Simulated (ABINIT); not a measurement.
# A GW chain in ABINIT: AlP (F-43m)

How does a plane-wave GW calculation on AlP (F-43m) run from the first input to the gap?

Method: LDA and many-body steps on it, plane waves, in ABINIT 10.8.3.

## (1) The structure

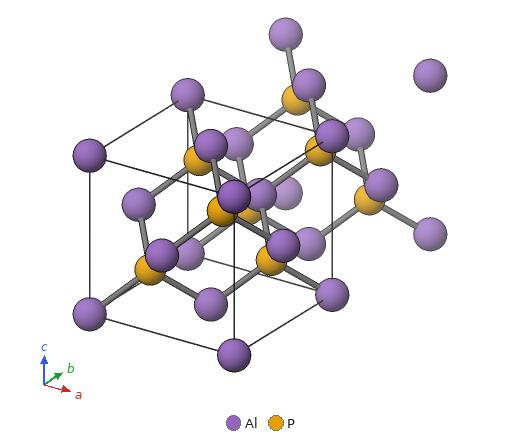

The cell as given, from a free direction (aluminium purple, phosphorus orange). 1×2×1 cells are drawn. This picture shows the conventional cell, with its axes. Bonds to atoms that aren't drawn are left out. Some periodic images of atoms are drawn too.

The cell and positions are those that the Materials Project relaxed with its own functionals (PBE, PBE+U or r2SCAN), kept fixed.

## (2) Ground state

This step: ABINIT 10.8.3; DFT, LDA, plane waves, norm-conserving pseudopotentials.

The ground-state density comes first.

Input file run.abi:

```
acell 3*1.0 Angstrom
rprim 
  -0.000000000000 2.736483713000 2.736483713000
  2.736483713000 -0.000000000000 2.736483713000
  2.736483713000 2.736483713000 -0.000000000000
ntypat 2
znucl 13 15
natom 2
typat 1 2
xred 
  0.000000000000 0.000000000000 0.000000000000
  0.750000000000 0.750000000000 0.750000000000
pp_dirpath "pseudos"
pseudos "Al.upf, P.upf"
ecut 18
ngkpt 6 6 6
nshiftk 1
shiftk 0 0 0
kptopt 1
chksymbreak 0
nband 9
occopt 1
tolvrs 1e-10
nstep 60
prtwf 0
optforces 0
optstress 0
indata_prefix "in"
outdata_prefix "out"
tmpdata_prefix "tmp"
```

On the command line:

```console
$ OMP_NUM_THREADS=1 mpirun -n 8 abinit run.abi > log
```

Numbers of over 12 decimals in the logs are rounded to 6 here.

The log of the run:

```text
.Version 10.8.3 of ABINIT. v10.8.2 released Aug 2026.

 Symmetries : space group F-4 3 m (#216); Bravais cF (face-center cubic)
================================================================================
 Values of the parameters that define the memory need of the present run
     intxc =       0    ionmov =       0      iscf =       7    lmnmax =       6
     lnmax =       6     mgfft =      30  mpssoang =       3    mqgrid =    3001
     natom =       2  nloc_mem =       1    nspden =       1   nspinor =       1
    nsppol =       1      nsym =      24    n1xccc =    2501    ntypat =       2
    occopt =       1   xclevel =       1
-    mband =           9        mffmem =           1         mkmem =           2
       mpw =        1018          nfft =       27000          nkpt =          16
================================================================================
  Rough estimation (10% accuracy) of disk space for files :
================================================================================

--------------------------------------------------------------------------------
------------- Echo of variables that govern the present computation ------------
--------------------------------------------------------------------------------
 -outvars: echo values of preprocessed input variables --------
            acell      1.8897261259E+00  1.8897261259E+00  1.8897261259E+00 Bohr

      chksymbreak           0
             ecut      1.80000000E+01 Hartree
-          fftalg         312

              ixc       -1012
              kpt      0.00000000E+00  0.00000000E+00  0.00000000E+00
                       1.66666667E-01  0.00000000E+00  0.00000000E+00
                       3.33333333E-01  0.00000000E+00  0.00000000E+00
                       5.00000000E-01  0.00000000E+00  0.00000000E+00
                       1.66666667E-01  1.66666667E-01  0.00000000E+00
                       3.33333333E-01  1.66666667E-01  0.00000000E+00
                       5.00000000E-01  1.66666667E-01  0.00000000E+00
                      -3.33333333E-01  1.66666667E-01  0.00000000E+00
                      -1.66666667E-01  1.66666667E-01  0.00000000E+00
   [... 5 further rows ...]
                      -3.33333333E-01  3.33333333E-01  1.66666667E-01
                      -3.33333333E-01  5.00000000E-01  1.66666667E-01
         kptrlatt        6    0    0      0    6    0      0    0    6
          kptrlen      4.38791275E+01
P           mkmem           2
            natom           2
            nband           9
            ngfft          30      30      30
             nkpt          16
            nstep          60
             nsym          24
           ntypat           2
              occ      2.000000  2.000000  2.000000  2.000000  0.000000  0.000000
[...]
optforces           0
        optstress           0
            prtwf           0
            rprim     -0.0000000000E+00  2.7364837130E+00  2.7364837130E+00
[...]
spgroup         216

           tolvrs      1.00000000E-10

             xred      0.0000000000E+00  0.0000000000E+00  0.0000000000E+00
[...]
znucl       13.00000   15.00000

================================================================================

 chkinp: Checking input parameters for consistency.

================================================================================
== DATASET  1 ==================================================================
-   mpi_nproc: 8, omp_nthreads: 1 (-1 if OMP is not activated)

--- !DatasetInfo
iteration_state: {dtset: 1, }
dimensions: {natom: 2, nkpt: 16, mband: 9, nsppol: 1, nspinor: 1, nspden: 1, mpw: 1018, }
cutoff_energies: {ecut:  18.0, pawecutdg:  -1.0, }
electrons: {nelect:   8.00000000E+00, charge:   0.00000000E+00, occopt:   1.00000000E+00, tsmear:   1.00000000E-02, }

 Real(R)+Recip(G) space primitive vectors, cartesian coordinates (Bohr,Bohr^-1):
 R(1)=  0.0000000  5.1712048  5.1712048  G(1)= -0.0966893  0.0966893  0.0966893
 R(2)=  5.1712048  0.0000000  5.1712048  G(2)=  0.0966893 -0.0966893  0.0966893
 R(3)=  5.1712048  5.1712048  0.0000000  G(3)=  0.0966893  0.0966893 -0.0966893
 Unit cell volume ucvol=  2.7657008E+02 bohr^3
 Angles (23,13,12)=  6.00000000E+01  6.00000000E+01  6.00000000E+01 degrees

 getcut: wavevector=  0.0000  0.0000  0.0000  ngfft=  30  30  30
         ecut(hartree)=     18.000   => boxcut(ratio)=   2.15028

--- Pseudopotential description ------------------------------------------------
- Al Generated using ONCVPSP code by D. R. Hamann
- 13.00000   3.00000  180309                  znucl, zion, pspdat
12 -1012 2 -1 1854                            pspcod,pspxc,lmax,lloc,mmax
     nproj     2     2     2
  pspatm : epsatm=    0.57439143
         --- l  ekb(1:nproj) -->
[...]
pspatm: atomic psp has been read  and splines computed

- P Generated using ONCVPSP code by D. R. Hamann
- 15.00000   5.00000  180309                  znucl, zion, pspdat
12 -1012 2 -1 1298                            pspcod,pspxc,lmax,lloc,mmax
     nproj     2     2     2
  pspatm : epsatm=    7.03163270
         --- l  ekb(1:nproj) -->
[...]
2   -3.024864   -0.802189
 pspatm: atomic psp has been read  and splines computed

   6.08481930E+01                                ecore*ucvol(ha*bohr**3)
--------------------------------------------------------------------------------

_setup2: Arith. and geom. avg. npw (full set) are    1007.847    1007.817

================================================================================

--- !BeginCycle
iteration_state: {dtset: 1, }
solver: {iscf: 7, nstep: 60, nline: 4, wfoptalg: 0, }
tolerances: {tolvrs: 1.00E-10, }

     iter   Etot(hartree)      deltaE(h)  residm     vres2
 ETOT  1  -9.343761    -9.344E+00 2.859E-02 3.860E+01
 ETOT  2  -9.360909    -1.715E-02 9.911E-04 2.039E+00
 ETOT  3  -9.361593    -6.836E-04 3.335E-04 4.189E-02
 ETOT  4  -9.361600    -6.885E-06 1.103E-03 9.162E-04
 ETOT  5  -9.361600    -9.322E-08 9.697E-05 7.425E-06
 ETOT  6  -9.361600    -5.763E-10 3.860E-04 3.800E-07
 ETOT  7  -9.361600    -3.871E-11 1.529E-04 4.277E-09
 ETOT  8  -9.361600    -1.000E-12 1.984E-04 3.312E-11

 At SCF step    8       vres2   =  3.31E-11 < tolvrs=  1.00E-10 =>converged.

--- !ResultsGS
iteration_state: {dtset: 1, }
comment   : Summary of ground state results
lattice_vectors:
- [ -0.0000000,   5.1712048,   5.1712048, ]
- [  5.1712048,  -0.0000000,   5.1712048, ]
- [  5.1712048,   5.1712048,  -0.0000000, ]
lattice_lengths: [   7.31319,    7.31319,    7.31319, ]
lattice_angles: [ 60.000,  60.000,  60.000, ] # degrees, (23, 13, 12)
lattice_volume:   2.7657008E+02
convergence: {deltae: -1.000E-12, res2:  3.312E-11, residm:  1.984E-04, diffor:  0.000E+00, }
etotal    :  -9.36159986E+00
entropy   :   0.00000000E+00
fermie    :   1.48008836E-01
cartesian_stress_tensor: null
pressure_GPa: null
xred      :
- [  0.0000E+00,   0.0000E+00,   0.0000E+00, Al]
- [  7.5000E-01,   7.5000E-01,   7.5000E-01,  P]
cartesian_forces: null
force_length_stats: {min: null, max: null, mean: null, }

 Integrated electronic density in atomic spheres:
 ------------------------------------------------
 Atom  Sphere_radius  Integrated_density
    1        2.00000          0.94135514
    2        2.00000          2.87064761
================================================================================

 ----iterations are completed or convergence reached----

 Mean square residual over all n,k,spin=   22.743E-07; max=  19.841E-05
 reduced coordinates (array xred) for    2 atoms
       0.000000000000      0.000000000000      0.000000000000
       0.750000000000      0.750000000000      0.750000000000
 rms dE/dt=  0.0000E+00; max dE/dt=  0.0000E+00; dE/dt below (all hartree)
    1       0.000000000000      0.000000000000      0.000000000000
    2       0.000000000000      0.000000000000      0.000000000000

 cartesian coordinates (angstrom) at end:
    1      0.000000     0.000000     0.000000
    2      4.104726     4.104726     4.104726
 length scales=  1.889726125908  1.889726125908  1.889726125908 bohr
              =  1.000000000000  1.000000000000  1.000000000000 angstroms
 prteigrs : about to open file out_EIG
 Fermi (or HOMO) energy (hartree) =   0.14801   Average Vxc (hartree)=  -0.33906
 Eigenvalues (hartree) for nkpt=  16  k points:
 kpt#   1, nband=  9, wtk=  0.00463, kpt=  0.0000  0.0000  0.0000 (reduced coord)
  -0.27364    0.14801    0.14801    0.14801    0.25926    0.31210    0.31210    0.31210
   0.47124
 prteigrs : prtvol=0 or 1, do not print more k-points.

--- !EnergyTerms
iteration_state     : {dtset: 1, }
comment             : Components of total free energy in Hartree
kinetic             :  3.39034140928129E+00
hartree             :  9.22128625343263E-01
xc                  : -3.16702049060161E+00
Ewald energy        : -8.69929725170264E+00
psp_core            :  2.20010032409473E-01
local_psp           : -3.52719096566229E+00
non_local_psp       :  1.49942878581540E+00
total_energy        : -9.36159985511711E+00
total_energy_eV     : -2.54742109537912E+02
band_energy         : -1.23324736195179E-01

== END DATASET(S) ==============================================================
================================================================================

 -outvars: echo values of variables after computation  --------
           etotal     -9.3615998551E+00
            nband           9
             nkpt          16
          spgroup         216
 [... the other variables as echoed above ...]

 Calculation completed.
```

Run time: 2.7 s. Hardware: 8 MPI ranks of AMD EPYC 7B13 (Zen 3), shared host; peak memory 0.08 GiB.

This step gave:

```
total energy               : -254.7421 eV
gap                        : 1.463 eV
k of the valence top       : 0, 0, 0
k of the conduction bottom : 0.5, 0.5, 0
least direct gap           : 3.027 eV
```

The gap is indirect, with the least direct gap 1.56 eV higher.

## (3) Bands along the symmetry lines

The cheap functional maps the bands first; the places of the edges decide which points the dearer methods must see.

Input file run.abi:

```
acell 3*1.0 Angstrom
rprim 
  -0.000000000000 2.736483713000 2.736483713000
  2.736483713000 -0.000000000000 2.736483713000
  2.736483713000 2.736483713000 -0.000000000000
ntypat 2
znucl 13 15
natom 2
typat 1 2
xred 
  0.000000000000 0.000000000000 0.000000000000
  0.750000000000 0.750000000000 0.750000000000
pp_dirpath "pseudos"
pseudos "Al.upf, P.upf"
ecut 18
iscf -2
irdden 1
kptopt 0
nkpt 50
kpt 
  0.00000000 0.00000000 0.00000000
  -0.06250000 -0.06250000 0.00000000
  -0.12500000 -0.12500000 0.00000000
  -0.18750000 -0.18750000 0.00000000
  -0.25000000 -0.25000000 0.00000000
  -0.31250000 -0.31250000 0.00000000
  -0.37500000 -0.37500000 0.00000000
  -0.43750000 -0.43750000 0.00000000
  -0.50000000 -0.50000000 0.00000000
  -0.48437500 -0.48437500 0.03125000
  -0.46875000 -0.46875000 0.06250000
  -0.45312500 -0.45312500 0.09375000
  -0.43750000 -0.43750000 0.12500000
  -0.42187500 -0.42187500 0.15625000
  -0.40625000 -0.40625000 0.18750000
  -0.39062500 -0.39062500 0.21875000
  -0.37500000 -0.37500000 0.25000000
  -0.37500000 0.00000000 0.37500000
  -0.32812500 0.00000000 0.32812500
  -0.28125000 0.00000000 0.28125000
  -0.23437500 0.00000000 0.23437500
  -0.18750000 0.00000000 0.18750000
  -0.14062500 0.00000000 0.14062500
  -0.09375000 0.00000000 0.09375000
  -0.04687500 0.00000000 0.04687500
  0.00000000 0.00000000 0.00000000
  0.00000000 0.00000000 0.06250000
  0.00000000 0.00000000 0.12500000
  0.00000000 0.00000000 0.18750000
  0.00000000 0.00000000 0.25000000
  0.00000000 0.00000000 0.31250000
  0.00000000 0.00000000 0.37500000
  0.00000000 0.00000000 0.43750000
  0.00000000 0.00000000 0.50000000
  -0.06250000 -0.03125000 0.46875000
  -0.12500000 -0.06250000 0.43750000
  -0.18750000 -0.09375000 0.40625000
  -0.25000000 -0.12500000 0.37500000
  -0.31250000 -0.15625000 0.34375000
  -0.37500000 -0.18750000 0.31250000
  -0.43750000 -0.21875000 0.28125000
  -0.50000000 -0.25000000 0.25000000
  -0.50000000 -0.28125000 0.21875000
  -0.50000000 -0.31250000 0.18750000
  -0.50000000 -0.34375000 0.15625000
  -0.50000000 -0.37500000 0.12500000
  -0.50000000 -0.40625000 0.09375000
  -0.50000000 -0.43750000 0.06250000
  -0.50000000 -0.46875000 0.03125000
  -0.50000000 -0.50000000 0.00000000
istwfk *1
nband 14
nbdbuf 5
tolwfr 1e-07
nstep 50
prtwf 0
prtvol 0
indata_prefix "in"
outdata_prefix "out"
tmpdata_prefix "tmp"
```

The log of the run:

```text
.Version 10.8.3 of ABINIT. v10.8.2 released Aug 2026.

 Symmetries : space group F-4 3 m (#216); Bravais cF (face-center cubic)
[... echo of the input left out ...]
== DATASET  1 ==================================================================
-   mpi_nproc: 8, omp_nthreads: 1 (-1 if OMP is not activated)

--- !DatasetInfo
iteration_state: {dtset: 1, }
dimensions: {natom: 2, nkpt: 50, mband: 14, nsppol: 1, nspinor: 1, nspden: 1, mpw: 1036, }
cutoff_energies: {ecut:  18.0, pawecutdg:  -1.0, }
electrons: {nelect:   8.00000000E+00, charge:   0.00000000E+00, occopt:   1.00000000E+00, tsmear:   1.00000000E-02, }

 Real(R)+Recip(G) space primitive vectors, cartesian coordinates (Bohr,Bohr^-1):
 R(1)=  0.0000000  5.1712048  5.1712048  G(1)= -0.0966893  0.0966893  0.0966893
 R(2)=  5.1712048  0.0000000  5.1712048  G(2)=  0.0966893 -0.0966893  0.0966893
 R(3)=  5.1712048  5.1712048  0.0000000  G(3)=  0.0966893  0.0966893 -0.0966893
 Unit cell volume ucvol=  2.7657008E+02 bohr^3
 Angles (23,13,12)=  6.00000000E+01  6.00000000E+01  6.00000000E+01 degrees

 getcut: wavevector=  0.0000  0.0000  0.0000  ngfft=  30  30  30
         ecut(hartree)=     18.000   => boxcut(ratio)=   2.15028

--- Pseudopotential description ------------------------------------------------
- Al Generated using ONCVPSP code by D. R. Hamann
- 13.00000   3.00000  180309                  znucl, zion, pspdat
12 -1012 2 -1 1854                            pspcod,pspxc,lmax,lloc,mmax
     nproj     2     2     2
  pspatm : epsatm=    0.57439143
         --- l  ekb(1:nproj) -->
             0    5.725870    0.726131
             1    6.190420    0.914022
             2   -4.229503   -0.925599
 pspatm: atomic psp has been read  and splines computed

- P Generated using ONCVPSP code by D. R. Hamann
- 15.00000   5.00000  180309                  znucl, zion, pspdat
12 -1012 2 -1 1298                            pspcod,pspxc,lmax,lloc,mmax
     nproj     2     2     2
  pspatm : epsatm=    7.03163270
         --- l  ekb(1:nproj) -->
[...]
pspatm: atomic psp has been read  and splines computed

--------------------------------------------------------------------------------

================================================================================
 prteigrs : about to open file out_EIG
 Non-SCF case, kpt    1 (  0.00000  0.00000  0.00000), residuals and eigenvalues=
  3.65E-08  5.35E-08  3.09E-08  5.02E-08  7.92E-08  5.37E-08  3.26E-08  5.34E-08
  6.20E-08  5.18E-08  2.45E-08  2.65E-08  5.05E-08  3.75E-07
 -2.7364E-01  1.4801E-01  1.4801E-01  1.4801E-01  2.5926E-01  3.1210E-01
  3.1210E-01  3.1210E-01  4.7124E-01  4.7124E-01  5.1273E-01  5.9177E-01
  5.9177E-01  5.9177E-01
 Non-SCF case, kpt    2 ( -0.06250 -0.06250  0.00000), residuals and eigenvalues=
  3.78E-08  1.77E-08  2.31E-08  4.83E-08  6.32E-08  7.72E-08  2.48E-08  9.16E-08
[...]
5.9614E-01  6.0352E-01
 Non-SCF case, kpt    3 ( -0.12500 -0.12500  0.00000), residuals and eigenvalues=
  2.83E-08  8.04E-08  9.81E-09  3.38E-08  1.63E-08  4.33E-08  2.29E-08  6.48E-08
[...]
6.0913E-01  6.2458E-01
[...]
Non-SCF case, kpt   49 ( -0.50000 -0.46875  0.03125), residuals and eigenvalues=
[...]
6.7768E-01  6.9750E-01
 Non-SCF case, kpt   50 ( -0.50000 -0.50000  0.00000), residuals and eigenvalues=
[...]
6.7287E-01  6.9253E-01

--- !ResultsGS
iteration_state: {dtset: 1, }
comment   : Summary of ground state results
lattice_vectors:
- [ -0.0000000,   5.1712048,   5.1712048, ]
- [  5.1712048,  -0.0000000,   5.1712048, ]
- [  5.1712048,   5.1712048,  -0.0000000, ]
lattice_lengths: [   7.31319,    7.31319,    7.31319, ]
lattice_angles: [ 60.000,  60.000,  60.000, ] # degrees, (23, 13, 12)
lattice_volume:   2.7657008E+02
convergence: {deltae:  0.000E+00, res2:  0.000E+00, residm:  9.909E-08, diffor:  0.000E+00, }
etotal    :  -9.36159986E+00
entropy   :   0.00000000E+00
fermie    :   1.48008836E-01
cartesian_stress_tensor: null
pressure_GPa: null
xred      :
- [  0.0000E+00,   0.0000E+00,   0.0000E+00, Al]
- [  7.5000E-01,   7.5000E-01,   7.5000E-01,  P]
cartesian_forces: null
force_length_stats: {min: null, max: null, mean: null, }

 Integrated electronic density in atomic spheres:
 ------------------------------------------------
 Atom  Sphere_radius  Integrated_density
[...]
================================================================================

 ----iterations are completed or convergence reached----

 Mean square residual over all n,k,spin=   52.352E-09; max=  99.091E-09
 reduced coordinates (array xred) for    2 atoms
       0.000000000000      0.000000000000      0.000000000000
       0.750000000000      0.750000000000      0.750000000000

 cartesian coordinates (angstrom) at end:
    1      0.000000     0.000000     0.000000
    2      4.104726     4.104726     4.104726
 length scales=  1.889726125908  1.889726125908  1.889726125908 bohr
              =  1.000000000000  1.000000000000  1.000000000000 angstroms
 prteigrs : about to open file out_EIG
 Eigenvalues (hartree) for nkpt=  50  k points:
 kpt#   1, nband= 14, wtk=  1.00000, kpt=  0.0000  0.0000  0.0000 (reduced coord)
[...]
kpt#   2, nband= 14, wtk=  1.00000, kpt= -0.0625 -0.0625  0.0000 (reduced coord)
[...]
kpt#   3, nband= 14, wtk=  1.00000, kpt= -0.1250 -0.1250  0.0000 (reduced coord)
[...]
kpt#  49, nband= 14, wtk=  1.00000, kpt= -0.5000 -0.4687  0.0313 (reduced coord)
  -0.18771   -0.04752    0.06898    0.06932    0.20470    0.23692    0.53645    0.54342
   0.56145    0.58511    0.60232    0.62609    0.67768    0.69750
 kpt#  50, nband= 14, wtk=  1.00000, kpt= -0.5000 -0.5000  0.0000 (reduced coord)
  -0.18777   -0.04794    0.07066    0.07066    0.20179    0.23395    0.54557    0.54557
   0.57880    0.58748    0.58748    0.61874    0.67287    0.69253

== END DATASET(S) ==============================================================
================================================================================

 -outvars: echo values of variables after computation  --------
            nband          14
             nkpt          50
          spgroup         216
 [... the other variables as echoed above ...]

 Calculation completed.
```

Run time: 3.3 s. Hardware: 8 MPI ranks; peak memory 0.49 GiB; 25 s of CPU time.

Numbers from this step:

| Quantity | Value |
| --- | --- |
| gap | 1.463 eV |
| k of the valence top | 0, 0, 0 |
| k of the conduction bottom | -0.5, -0.5, 0 |
| least direct gap | 3.027 eV |

The gap is 1.463 eV, as in the run before at this level.

Electronic bands along the path, in eV, zero at the top of the highest filled band; v1 is the highest filled band, c1 the lowest empty one:

| point | v4 | v3 | v2 | v1 | c1 | c2 | c3 | c4 |
| --- | --- | --- | --- | --- | --- | --- | --- | --- |
| Γ | -11.47 | 0.00 | 0.00 | 0.00 | 3.03 | 4.47 | 4.47 | 4.47 |
| X | -9.14 | -5.33 | -2.10 | -2.10 | 1.46 | 2.34 | 10.82 | 10.82 |
| U | -9.17 | -5.05 | -3.44 | -1.74 | 2.31 | 4.99 | 8.33 | 8.56 |
| jump to K | -9.17 | -5.05 | -3.44 | -1.74 | 2.31 | 4.99 | 8.33 | 8.56 |
| Γ | -11.47 | 0.00 | 0.00 | 0.00 | 3.03 | 4.47 | 4.47 | 4.47 |
| L | -9.80 | -5.55 | -0.76 | -0.76 | 2.63 | 4.74 | 4.74 | 8.06 |
| W | -9.09 | -4.94 | -3.18 | -2.83 | 4.23 | 5.80 | 6.02 | 6.23 |
| X | -9.14 | -5.33 | -2.10 | -2.10 | 1.46 | 2.34 | 10.82 | 10.82 |

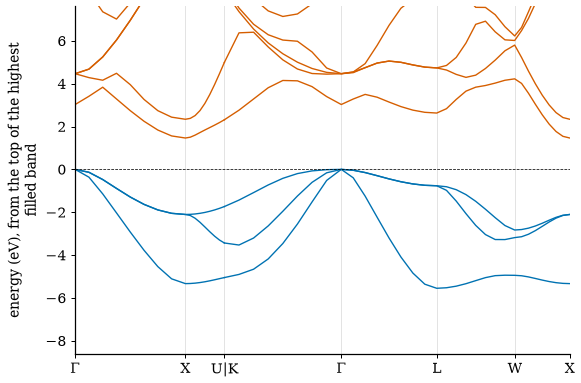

Electronic bands along the path; lines of filled and empty bands in two colours.

(Part 1 of 2 ends here.)

[Paths, hosts, dates, memory and timing lines, banners, echoed tables and standing remarks are left out of the program output.]

[Logs are printed without paths, hosts, clocks, repeated set-up lines and the standing remarks that a program may print on its own settings, such as how far it seeks lower states.]

[Runs of the session that timed out or met a known fault of the program may be left out.]

[Hosts, paths, dates, database ids (printed as entryN), source tags and the programs' standing remarks are cut or masked in the printed files.]

[G0W0 gaps are taken among the corrected bands and points alone; a level outside them can change the order at an edge.]

[Where the unnamed code stands beside ABINIT at settings called matched, ABINIT's density can come from a denser mesh and the files from another edition; pairs whose starting gaps differed by over 0.03 eV were left out, so agreement reads better than it is.]
